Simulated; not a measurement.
# Cl on Pt (111), part 3 of 4

This session takes Pt and sets out to compare the adsorption sites of Cl.

DFT LDA, scalar-relativistic, plane waves, PAW. The steps go on from the part before.

## 4. Start: Cl, bridge (Pt-Pt)

File input.yaml:

```yaml
crystal:
  lattice:
    - [5.5063844044, 0.0, 0.0]
    - [-1.3765961011, 2.3843343886, 0.0]
    - [0.0, 0.0, 25.7439160592]
  atoms:
    - { symbol: Pt, position: [0.3333333333, 0.3333333333, 0.3301750977] }
    - { symbol: Pt, position: [0.8333333333, 0.3333333333, 0.3301750977] }
    - { symbol: Pt, position: [0.6666666667, 0.6666666667, 0.4174956131] }
    - { symbol: Pt, position: [0.1666666667, 0.6666666667, 0.4174956131] }
    - { symbol: Pt, position: [-3.49e-08, -3.49e-08, 0.5038792909] }
    - { symbol: Pt, position: [0.4999999651, -3.49e-08, 0.5038792909] }
    - { symbol: Pt, position: [0.3333330158, 0.3333330158, 0.5913563226] }
    - { symbol: Pt, position: [0.8333330158, 0.3333330158, 0.5913563226] }
    - { symbol: Cl, position: [0.3333330158, 0.8333330158, 0.6674908157] }
basis:
  ecutwfc: 420
kpoints:
  mp_grid: { grid: [6, 12, 1] }
hamiltonian:
  xc: lda
scf:
  occupations: { method: gaussian, width: 0.1 }
output:
  forces: true
  eigenvalues: true
  write_density: true
  write_potential: true
  elf: true
  volumetric_format: npy
relax:
  adjacent_minimum: "off"
  f_tol: 0.03
  max_steps: 70
  constraints: [{ sites: [0, 1, 2, 3] }]
efield:
  axis: 3
  dipole_correction: true
```

Started as:

```
$ dft run input.yaml --threads 2 --pin off --max-ram 5120MiB --backend cpu --events-out ev --progress --plain --runs-dir out
```

What it wrote:

```text
Warning: RAYON_NUM_THREADS=2 ignored (pool sized by the plan → 2); use --threads N
Engine: dft, x86_64-unknown-linux-gnu
Pseudopotentials: kind: paw
Pseudopotential: Pt, paw, valence charge 18, recommended cutoff 420 eV (normal), Pt.paw
Pseudopotential: Cl, paw, valence charge 7, recommended cutoff 420 eV (normal), Cl.paw
Functional definition: SPW92
  exchange = slater_x
  correlation = pw_c
Crystal: 9 atoms, lattice volume = 337.993 Å³
Basis set: ecut = 420 eV, 6609 PW (Γ)
Bands: 91, of which v1, the nominal top of the filled ones, is band 76 counted from 1 (75 counted from 0)
Symmetry: 2 space group operations
Space group: Pm (ITA 6), of the structure as read, at distance tolerance 7.0e-5 Å
k-points: 25 of 72 (time reversal used)
Non-local potential: Pt, projectors of the file, l = 0: 3, l = 1: 2, l = 2: 2, l = 3: 1
Non-local potential: Cl, projectors of the file, l = 0: 2, l = 1: 2, l = 2: 2
PAW form: soft (Blöchl's): semilocal exchange-correlation on the pseudo side does not see the compensation charge
PAW frozen core: Pt, regenerated for the run's functional, and the local potential with it (the file was generated under x = pbe(κ = 0.804, μ = 0.2195149727645171), c = pbe(β = 0.06672455060314922))
PAW frozen core: Cl, regenerated for the run's functional, and the local potential with it (the file was generated under x = pbe(κ = 0.804, μ = 0.2195149727645171), c = pbe(β = 0.06672455060314922))
PAW one-centre angular grid: Pt, 590 points (default); XC on 64 Gauss nodes
PAW one-centre angular grid: Cl, 110 points (default); XC on 64 Gauss nodes
Initial density: superposition of atomic densities (neutral atoms: chi_scale 0, normalization atom), corrected by the library's trained network
Initial wavefunctions: pseudopotential atomic-orbital guess
Functional: x = slater, c = lda
SCF iter   1: F=—  HF=-99001.365567 eV  |F-HF|=—  |Δ(HF+E_count)|=         —  Δρ=1.43e-2  dr2=1.27e1  ethr=1.77e-3  p=-0.011 e·Å  D=-5.76e-3 V/Å  ΔV_dip=0.15 eV  dr2_dipole=6.03e0  V_vac-E_F(+/−)=5.54/5.39 eV  ⟨swp⟩=7.8  Hψ=10203  notcnv=0  defer=56
efield: sawtooth ramp at fractional position 0.9488 (placed from the atoms, in the widest stretch of the axis that holds none; the zero of the levels goes with the place), width 0.1000; the density the first Hamiltonian is built on has a dipole p = -0.011 e·Å; the dipole correction subtracts the counter field D = -5.76e-3 V/Å, which shifts the + side's vacuum level by +0.15 eV against the − side's; the planar-averaged density in the ramp window peaks in size at 1.7e-5 e/Å³
preconditioner: auto → LDOS  [metal: Δε(μ)=0.015 eV  Ē_g=8.033 eV  σ=0.100 eV  W_gap=0.08  n_scr=62 (ndim 8)  ℏωp=18.8 eV  f_vac=0.562  D(μ)=15.34/eV (n_scr^D=148)  β→1.0]
SCF iter   2: F=—  HF=-99001.221853 eV  |F-HF|=—  |Δ(HF+E_count)|=   1.44e-1  Δρ=5.84e-3  dr2=2.74e-1  ethr=1.77e-3  p=0.035 e·Å  D=1.89e-2 V/Å  ΔV_dip=-0.49 eV  dr2_dipole=7.09e-2  V_vac-E_F(+/−)=5.66/6.15 eV  ⟨swp⟩=1.8  Hψ=2678  notcnv=0  defer=158
SCF iter   3: F=—  HF=-99001.210341 eV  |F-HF|=—  |Δ(HF+E_count)|=   1.15e-2  Δρ=3.40e-3  dr2=1.09e-1  ethr=1.81e-4  p=0.026 e·Å  D=1.37e-2 V/Å  ΔV_dip=-0.35 eV  dr2_dipole=3.89e-2  V_vac-E_F(+/−)=5.61/5.96 eV  ⟨swp⟩=2.1  Hψ=3232  notcnv=0  defer=178
SCF iter   4: F=—  HF=-99001.198984 eV  |F-HF|=—  |Δ(HF+E_count)|=   1.14e-2  Δρ=7.28e-4  dr2=4.14e-3  ethr=7.25e-5  p=0.035 e·Å  D=1.85e-2 V/Å  ΔV_dip=-0.48 eV  dr2_dipole=1.27e-4  V_vac-E_F(+/−)=5.62/6.09 eV  ⟨swp⟩=2.0  Hψ=2924  notcnv=0  defer=178
SCF iter   5: F=—  HF=-99001.198523 eV  |F-HF|=—  |Δ(HF+E_count)|=   4.61e-4  Δρ=3.83e-4  dr2=1.57e-3  ethr=2.74e-6  p=0.033 e·Å  D=1.78e-2 V/Å  ΔV_dip=-0.46 eV  dr2_dipole=1.57e-6  V_vac-E_F(+/−)=5.61/6.07 eV  ⟨swp⟩=2.7  Hψ=3706  notcnv=0  defer=158
SCF iter   6: F=—  HF=-99001.198497 eV  |F-HF|=—  |Δ(HF+E_count)|=   2.62e-5  Δρ=2.24e-4  dr2=6.45e-4  ethr=1.04e-6  p=0.033 e·Å  D=1.78e-2 V/Å  ΔV_dip=-0.46 eV  dr2_dipole=3.98e-5  V_vac-E_F(+/−)=5.61/6.07 eV  ⟨swp⟩=1.1  Hψ=2130  notcnv=0  defer=158
SCF iter   7: F=—  HF=-99001.198485 eV  |F-HF|=—  |Δ(HF+E_count)|=   1.20e-5  Δρ=1.05e-4  dr2=1.06e-4  ethr=4.27e-7  p=0.033 e·Å  D=1.78e-2 V/Å  ΔV_dip=-0.46 eV  dr2_dipole=3.08e-6  V_vac-E_F(+/−)=5.61/6.07 eV  ⟨swp⟩=1.2  Hψ=2105  notcnv=0  defer=158
SCF iter   8: F=-99001.198477 eV  HF=-99001.198488 eV  |F-HF|=1.12e-5  |Δ(HF+E_count)|=   3.58e-6  Δρ=2.55e-5  dr2=1.04e-5  ethr=1.49e-8  p=0.033 e·Å  D=1.79e-2 V/Å  ΔV_dip=-0.46 eV  dr2_dipole=3.07e-6  V_vac-E_F(+/−)=5.61/6.07 eV  ⟨swp⟩=23.8  Hψ=24326  notcnv=0
SCF 1 converged in 8 iterations: F = -99001.198477 eV  dr2 = 1.04e-5
relax step   1: F+E_penalty+E_count = -99001.19847710 eV  Δ(F+E_penalty+E_count) = +0.000e0 eV  max|allowed force component| = 9.295e-1 eV/Å  Δτ_max = 0.0000 Å  (8 SCF iters, dr2 threshold 2.25e-5 eV, accepted)
[... from here on, the SCF cycles and remarks between the steps are left out ...]
relax step   2: F+E_penalty+E_count = -99001.31727099 eV  Δ(F+E_penalty+E_count) = -1.188e-1 eV  max|allowed force component| = 2.059e-1 eV/Å  Δτ_max = 0.1780 Å  (8 SCF iters, dr2 threshold 5.40e-5 eV, accepted)
relax step   3: F+E_penalty+E_count = -99001.33536868 eV  Δ(F+E_penalty+E_count) = -1.810e-2 eV  max|allowed force component| = 9.550e-2 eV/Å  Δτ_max = 0.0885 Å  (8 SCF iters, dr2 threshold 2.65e-6 eV, accepted)
relax step   4: F+E_penalty+E_count = -99001.34759528 eV  Δ(F+E_penalty+E_count) = -1.223e-2 eV  max|allowed force component| = 1.018e-1 eV/Å  Δτ_max = 0.1282 Å  (12 SCF iters, accepted)
relax step   5: F+E_penalty+E_count = -99001.34895380 eV  Δ(F+E_penalty+E_count) = -1.359e-3 eV  max|allowed force component| = 3.279e-2 eV/Å  Δτ_max = 0.0309 Å  (7 SCF iters, dr2 threshold 2.23e-6 eV, accepted)
relax step   6: F+E_penalty+E_count = -99001.34972760 eV  Δ(F+E_penalty+E_count) = -7.738e-4 eV  max|allowed force component| = 2.684e-2 eV/Å  Δτ_max = 0.0789 Å  (9 SCF iters, accepted)
relax step   7: F+E_penalty+E_count = -99001.35534688 eV  Δ(F+E_penalty+E_count) = -5.619e-3 eV  max|allowed force component| = 6.392e-2 eV/Å  Δτ_max = 0.1955 Å  (13 SCF iters, accepted)
relax step   8: F+E_penalty+E_count = -99001.37256681 eV  Δ(F+E_penalty+E_count) = -1.722e-2 eV  max|allowed force component| = 1.209e-1 eV/Å  Δτ_max = 0.1978 Å  (11 SCF iters, dr2 threshold 2.74e-6 eV, accepted)
relax step   9: F+E_penalty+E_count = -99001.40486093 eV  Δ(F+E_penalty+E_count) = -3.229e-2 eV  max|allowed force component| = 1.966e-1 eV/Å  Δτ_max = 0.1918 Å  (8 SCF iters, dr2 threshold 1.46e-5 eV, accepted)
relax step  10: F+E_penalty+E_count = -99001.44849296 eV  Δ(F+E_penalty+E_count) = -4.363e-2 eV  max|allowed force component| = 2.359e-1 eV/Å  Δτ_max = 0.1912 Å  (7 SCF iters, dr2 threshold 3.87e-5 eV, accepted)
relax step  11: F+E_penalty+E_count = -99001.48641972 eV  Δ(F+E_penalty+E_count) = -3.793e-2 eV  max|allowed force component| = 2.060e-1 eV/Å  Δτ_max = 0.1925 Å  (7 SCF iters, dr2 threshold 5.56e-5 eV, accepted)
relax step  12: F+E_penalty+E_count = -99001.50966110 eV  Δ(F+E_penalty+E_count) = -2.324e-2 eV  max|allowed force component| = 2.755e-1 eV/Å  Δτ_max = 0.1920 Å  (7 SCF iters, dr2 threshold 3.23e-5 eV, accepted)
relax step  13: F+E_penalty+E_count = -99001.52138169 eV  Δ(F+E_penalty+E_count) = -1.172e-2 eV  max|allowed force component| = 1.537e-1 eV/Å  Δτ_max = 0.2000 Å  (7 SCF iters, dr2 threshold 5.79e-5 eV, accepted)
relax step  14: F+E_penalty+E_count = -99001.52730520 eV  Δ(F+E_penalty+E_count) = -5.924e-3 eV  max|allowed force component| = 8.238e-2 eV/Å  Δτ_max = 0.1020 Å  (10 SCF iters, dr2 threshold 7.36e-6 eV, accepted)
relax step  15: F+E_penalty+E_count = -99001.54026222 eV  Δ(F+E_penalty+E_count) = -1.296e-2 eV  max|allowed force component| = 9.580e-2 eV/Å  Δτ_max = 0.1961 Å  (8 SCF iters, dr2 threshold 1.95e-6 eV, accepted)
relax step  16: F+E_penalty+E_count = -99001.56568477 eV  Δ(F+E_penalty+E_count) = -2.542e-2 eV  max|allowed force component| = 1.598e-1 eV/Å  Δτ_max = 0.1934 Å  (8 SCF iters, dr2 threshold 2.64e-6 eV, accepted)
relax step  17: F+E_penalty+E_count = -99001.59893089 eV  Δ(F+E_penalty+E_count) = -3.325e-2 eV  max|allowed force component| = 2.489e-1 eV/Å  Δτ_max = 0.2000 Å  (7 SCF iters, dr2 threshold 2.55e-5 eV, accepted)
relax step  18: F+E_penalty+E_count = -99001.63601938 eV  Δ(F+E_penalty+E_count) = -3.709e-2 eV  max|allowed force component| = 1.659e-1 eV/Å  Δτ_max = 0.1958 Å  (6 SCF iters, dr2 threshold 6.20e-5 eV, accepted)
relax step  19: F+E_penalty+E_count = -99001.65799385 eV  Δ(F+E_penalty+E_count) = -2.197e-2 eV  max|allowed force component| = 3.053e-1 eV/Å  Δτ_max = 0.1974 Å  (7 SCF iters, dr2 threshold 1.22e-5 eV, accepted)
relax step  20: F+E_penalty+E_count = -99001.66283705 eV  Δ(F+E_penalty+E_count) = -4.843e-3 eV  max|allowed force component| = 8.964e-2 eV/Å  Δτ_max = 0.0623 Å  (5 SCF iters, dr2 threshold 4.14e-5 eV, accepted)
relax step  21: F+E_penalty+E_count = -99001.66349577 eV  Δ(F+E_penalty+E_count) = -6.587e-4 eV  max|allowed force component| = 5.621e-2 eV/Å  Δτ_max = 0.0354 Å  (9 SCF iters, accepted)
relax step  22: F+E_penalty+E_count = -99001.66398107 eV  Δ(F+E_penalty+E_count) = -4.853e-4 eV  max|allowed force component| = 1.490e-2 eV/Å  Δτ_max = 0.0173 Å  (8 SCF iters, accepted)
WARN: The output density's exchange-correlation potential varies sharply where the density is thin. Do not read a vacuum level from v_tot or v_xc, or from such a field of the output density. On a cell that repeats whose density bears no net charge and no dipole along the vacuum's axis use v_es (v_loc + v_h of the components); under efield.dipole_correction with no amplitude use v_es + v_field, which holds any external_charges[].barrier, or the levels of the report's work_function block, which leave it out; under a non-zero efield.amplitude the vacuum is tilted and has no level; on a cell that repeats and bears such a dipole with no correction it is tilted too, and efield.dipole_correction with no amplitude gives each side of its ramp a level where efield: is served; in a cell that repeats whose density bears a net charge (total_charge, or a fill off its count) it is curved and has none; of a slab under crystal.periodic whose density bears no net charge use v_es, which has a level on each side, short of where the two are joined; of another it falls or rises all the way out and has none; of a slab beside external_charges read slab_vacuum_level instead, which it has where they leave it neutral. The grid or the basis barely resolves most such structure, and the values can differ between equally converged runs; as a rule a tighter scf.convergence.dr2_threshold does not remove it. Where the density itself ripples (under the LDA too) a higher basis.ecutwfc lessens it. The files hold the spikes' plane waves up to the density's cutoff. Files: v_tot_of_output_density and the like, and their columns of v_z.tsv (output.write_potential); v_xc_of_output_density and the like, and their columns of v_comp_z.tsv (output.write_potential_components). Measured: with its Gaussian average of σ = 0.25 Å subtracted twice, the exchange-correlation potential is over 0.1 eV at 235 of the grid points where the equally averaged density (valence and model cores) is under 1e-3 e/Å³, and 0.302 eV at the most among them, at an averaged density of 5.6e-5 e/Å³. The input density's (outcome.potential() and, of a run that writes arrays, v_tot and v_xc) is over 0.1 eV, so measured, at 236 points of its own thin density, 0.302 eV at the most. See output.write_potential in the manual, Limitations
SCF converged after 8 iterations
Free energy (F): -99001.663981 eV
Harris-Foulkes:  -99001.663981 eV  (|F-HF|=2.60e-8)
Internal energy: -99001.592162 eV  (E = F + TS)
E sigma→0 (E₀):  -99001.628072 eV
Entropy (-TS):   -0.071819 eV (-7.980 meV/atom)
Fermi energy:    4.968708 eV
Dipole field:    D = 0.003015 V/Å  (p = 0.005632 e·Å, saw-weighted, corrected)
Work function:   Φ+ = 5.9972 eV   Φ− = 6.0748 eV
Levels:          The Fermi level and band energies are counted from a zero that moves with the ramp; work functions are not
--- Per-component energies (eV) ---
  E_band       = -3682.416519
  E_kinetic    = 5265.613026
  E_local      = -281020.704793  (includes V_loc(G=0)·N_el)
  E_nonlocal   = 1686.718915
  E_hartree    = 137641.304250
  E_xc         = -2185.971202
  E_vxc        = -2539.340848  (∫ρ·V_xc dr)
  E_paw        = -74046.502498  (= ΣΔE_a)
  E_vpaw       = -2357.605718  (= ΣTr[D̂ρ^β])
  E_aug_tail   = 0.001428  (compensation charges beyond the density's cutoff)
  E_efield     = 0.000008  (sawtooth field / dipole correction)
  E_vefield    = 0.325096  (∫n·V_field dr)
  E_ewald      = 113654.047256
  E_core_change = 3.901447  (= ΣΔE_core)
  E_smearing   = -0.071819  (= −TS)
  E_closure    = 0.000000  (closes the sum)
  Σ components = -99001.663981   (vs F -99001.663981, Δ=0.00e0)
--- Forces (eV/Å), atoms counted from 1 ---
  atom   1  Pt     0.03472090     0.02004612    -0.16891071
  atom   2  Pt    -0.00945250    -0.00545740    -0.06020363
  atom   3  Pt    -0.00399640    -0.00230732     0.12933654
  atom   4  Pt    -0.03768119    -0.02175525     0.09766779
  atom   5  Pt     0.01135016     0.00655302     0.00189169
  atom   6  Pt     0.01490394     0.00860479    -0.00342308
  atom   7  Pt    -0.00969822    -0.00559927     0.00922377
  atom   8  Pt    -0.00339768    -0.00196165    -0.00296802
  atom   9  Cl     0.00326616     0.00188572    -0.00265446
  max |Σ_I F_I| component: 4.01e-5 eV/Å
--- Band table (eV; the first three rows and the last of 25) ---
  k-point 0: bands = ["-93.9333", "-93.7944", "-93.7741", "-93.7502", "-93.6411", "-93.2240", "-93.2201", "-93.1815", "-48.2302", "-48.1345", "-48.0941", "-48.0258", "-47.9873", "-47.8958", "-47.8600", "-47.8293", "-47.8221", "-47.7740", "-47.7358", "-47.7126", "-47.7098", "-47.6360", "-47.6145", "-47.5980", "-47.3678", "-47.3309", "-47.3218", "-47.2329", "-47.2290", "-47.1301", "-47.1119", "-47.0554", "-10.9598", "-5.0461", "-3.6826", "-2.6009", "-2.4093", "-2.2612", "-2.0800", "-1.6389", "-1.4088", "-1.1894", "-0.7633", "-0.5038", "0.4520", "0.8884", "0.9366", "1.0746", "1.0755", "1.1709", "1.1779", "1.2491", "1.3070", "1.5076", "1.5482", "1.6605", "1.7846", "1.7872", "2.1177", "2.3393", "2.4464", "2.9100", "3.1300", "3.2974", "3.4061", "3.6133", "3.7479", "4.1267", "4.2510", "4.2758", "4.6736", "4.7662", "4.9004", "4.9473", "5.0172", "5.0430", "5.2230", "5.3601", "5.5190", "5.6178", "5.7587", "7.0256", "7.4632", "7.8424", "8.2004", "10.6577", "10.7585", "11.0164", "11.1509", "11.5006", "11.5849"]
[... 3 lines left out ...]
--- Relaxed structure (22 steps of the walk, 22 accepted, 0 SCFs on fresh bases) ---
  F+E_penalty+E_count = -99001.66398107 eV   max|allowed force component| = 1.490e-2 eV/Å
  atoms:
    - { symbol: Pt, position: [0.3333333333, 0.3333333333, 0.3301750977] }
    - { symbol: Pt, position: [0.8333333332999999, 0.3333333332999999, 0.3301750977] }
    - { symbol: Pt, position: [0.6666666666999999, 0.6666666667, 0.4174956131] }
    - { symbol: Pt, position: [0.1666666667, 0.6666666667, 0.4174956131] }
    - { symbol: Pt, position: [-0.0049180380737788715, -0.004918038073778869, 0.5048937773765535] }
    - { symbol: Pt, position: [0.500165852729902, 0.00016585272990195235, 0.5034191511170124] }
    - { symbol: Pt, position: [0.34282551195639555, 0.34282551195639566, 0.5892714985917686] }
    - { symbol: Pt, position: [0.8444511934361487, 0.34445119343614894, 0.5939939803322227] }
    - { symbol: Cl, position: [-0.17706102312209246, 0.32293897687790724, 0.6816291660387034] }
```

Run time: 13 min. Hardware: 2 threads of Intel Xeon Platinum 8375C at 2.90GHz (Ice Lake), shared host; peak memory 1 GiB.

Step by step:

```
step  energy from step 1 (eV/cell)  largest force component (eV/Å)
   1                        0.0000                          0.9295
   2                       -0.1188                          0.2059
   3                       -0.1369                          0.0955
   4                       -0.1491                          0.1018
   5                       -0.1505                          0.0328
   6                       -0.1513                          0.0268
   7                       -0.1569                          0.0639
   8                       -0.1741                          0.1209
   9                       -0.2064                          0.1966
  10                       -0.2500                          0.2359
  11                       -0.2879                          0.2060
  12                       -0.3112                          0.2755
  13                       -0.3229                          0.1537
  14                       -0.3288                          0.0824
  15                       -0.3418                          0.0958
  16                       -0.3672                          0.1598
  17                       -0.4005                          0.2489
  18                       -0.4375                          0.1659
  19                       -0.4595                          0.3053
  20                       -0.4644                          0.0896
  21                       -0.4650                          0.0562
  22                       -0.4655                          0.0149
```

Step 1 is the start.

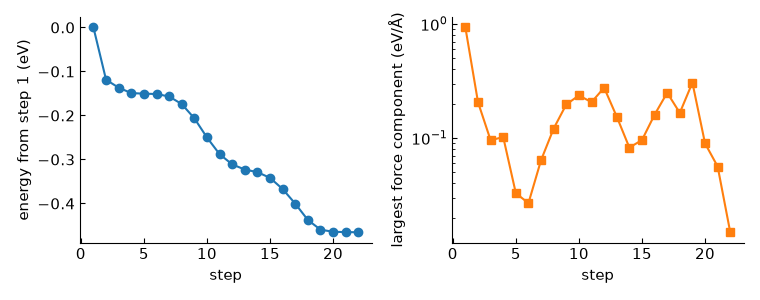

Energy and largest force along the relaxation.

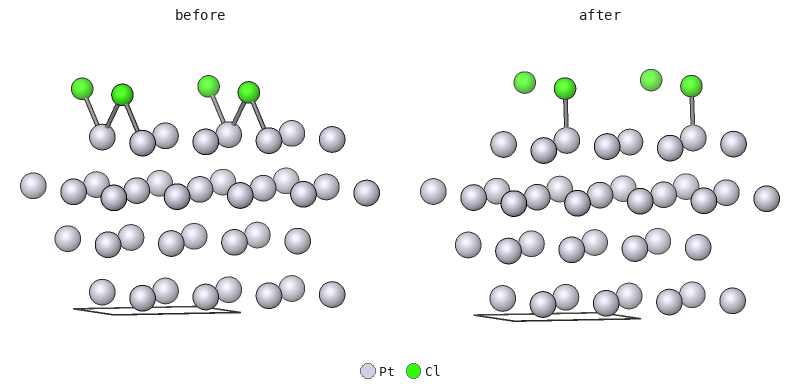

Before and after, at one scale.

This gives work function 6.00 eV (top face), 6.07 eV (bottom face); dipole along +c 0.006 e·Å per cell.

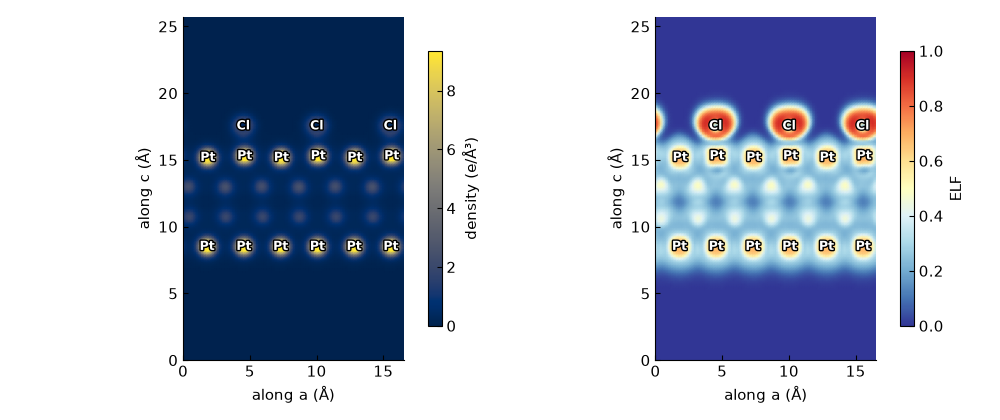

Density (left) and ELF (right) in a lattice plane of the grid's cell (edges 5.51 and 25.74 Å, at 0.323 of the third edge), which holds Pt and Cl. Only atoms in the plane are labelled; the density scale stops at 9.35 e/Å³. Both are smooth fields of the valence electrons: close to the nuclei they are not physical.

Outside the cores ELF peaks at 0.92 beside Cl, off the lines to its neighbours, 0.7 Å from Cl; 0.81 in the shell around Cl, 0.8 Å from Cl.

(Continued in part 4 of 4.)
